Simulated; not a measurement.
# Single-point calculation, with input and output: BP$_{2}$H$_{3}$

System: BP$_{2}$H$_{3}$.
Method: RHF, ccsd_t/cc-pVTZ.

Some settings of this run were made unusual or wrong on purpose. The geometry comes from this level: PBE0-D4/def2-TZVP.

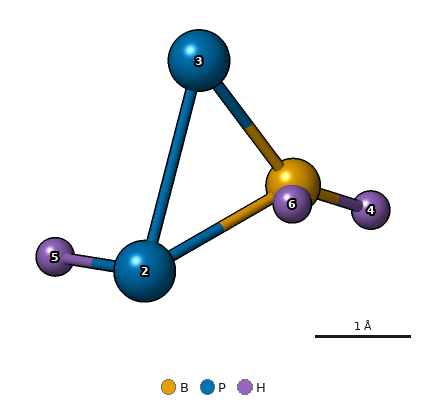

Fig. 1: The structure (ball-and-stick view, seen at a tilt; atoms are numbered from 1 in the order of the input).

Input file
```yaml
crystal:
  periodic: [false, false, false]
  atoms:
    - {symbol: B, position_ang: [-0.669041, -0.322316, -0.250834]}
    - {symbol: P, position_ang: [0.828209, 0.942536, -0.593458]}
    - {symbol: P, position_ang: [0.514174, -0.388154, 1.247441]}
    - {symbol: H, position_ang: [-1.557947, -0.873545, -0.917664]}
    - {symbol: H, position_ang: [1.715518, -0.014261, -1.322723]}
    - {symbol: H, position_ang: [-0.669041, -0.022316, -0.250834]}
basis:
  gaussian: {orbitals: cc-pVTZ}
hamiltonian: {xc: {name: HF}}
correlation: {method: ccsd_t}
```

Run on 2 threads of Arm Neoverse V1, 23 GiB of memory available, shared host.

Launched with:
```bash
dft run in.yaml --threads 2 --pin off --events-out ev --progress --plain --max-ram 4352MiB
```

Output
```
Functional definition: HF
  name "HF"
  cite "Fock, Z. Phys. 61, 126 (1930) doi:10.1007/BF01340294"
  parent pbe
  exchange = exact_x
  correlation = 0
788 factors; integrals over basis functions are off by at most 8.8e-4 eV
mean field evaluation 1: about -19167.1113 eV, gradient 5.6e1 eV
mean field evaluation 2: about -19167.4052 eV, gradient 5.6e1 eV
mean field evaluation 4: about -19175.7169 eV, gradient 6.6e0 eV
mean field evaluation 8: about -19175.9692 eV, gradient 9.3e-1 eV
mean field evaluation 16: about -19175.9876 eV, gradient 1.4e-6 eV
mean field evaluation 32: about -19170.3424 eV, gradient 1.5e1 eV
mean field evaluation 64: about -19169.5786 eV, gradient 2.2e1 eV
mean field -19175.98755070 eV, -704.7045445371 hartree, gradient 2.1e-6 eV, S^2 0.000000; 1 other end points of the search recorded, 0 dependent functions left out; unrestricted orbitals would lower it
11 core orbitals not correlated: weight in the atoms' cores, before any rotation towards them, 0.998 or more for the frozen orbitals, at most 0.000 for the correlated occupied ones
reference -19175.98755070 eV, -704.7045445371 hartree; 8, 8 occupied and 121, 121 virtual orbitals, 788 factors
second order -12.42625104 eV of doubles, -0.00000000 eV of singles
cycle   1  -12.59106914 eV  change   -1.6e-1 eV  update   1.2e-1
cycle   2  -13.08864289 eV  change   -5.0e-1 eV  update   4.5e-2
cycle   3  -13.22762407 eV  change   -1.4e-1 eV  update   2.7e-2
cycle   4  -13.22669744 eV  change    9.3e-4 eV  update   1.1e-2
cycle   5  -13.23016588 eV  change   -3.5e-3 eV  update   8.0e-3
cycle   6  -13.23228314 eV  change   -2.1e-3 eV  update   3.5e-3
cycle   7  -13.23161377 eV  change    6.7e-4 eV  update   1.6e-3
cycle   8  -13.23240035 eV  change   -7.9e-4 eV  update   6.7e-4
cycle   9  -13.23232972 eV  change    7.1e-5 eV  update   2.6e-4
cycle  10  -13.23219536 eV  change    1.3e-4 eV  update   1.3e-4
cycle  11  -13.23228631 eV  change   -9.1e-5 eV  update   7.1e-5
cycle  12  -13.23227458 eV  change    1.2e-5 eV  update   3.1e-5
cycle  13  -13.23230638 eV  change   -3.2e-5 eV  update   1.5e-5
cycle  14  -13.23230187 eV  change    4.5e-6 eV  update   6.5e-6
perturbative correction -0.90506311 eV, -0.0332604556 hartree
Total energy: -19190.12491568 eV, -705.2240831174 hartree
```

What the run reported

- outcome: converged
- total energy: −19190.1249 eV
- mean-field energy: −19175.9876 eV
- CCSD correlation: −13.2323 eV
- (T) correction: −0.9051 eV
- T1 diagnostic: 0.027
- SCF solution under orbital rotations: stable within restricted orbitals
- wall time: 10 s (CPU time 19 s)
- peak memory: 0.69 GiB

A setting was made wrong on purpose: two atoms are placed far too close. The run converged all the same; its numbers are those of the faulty input and shouldn't be used.
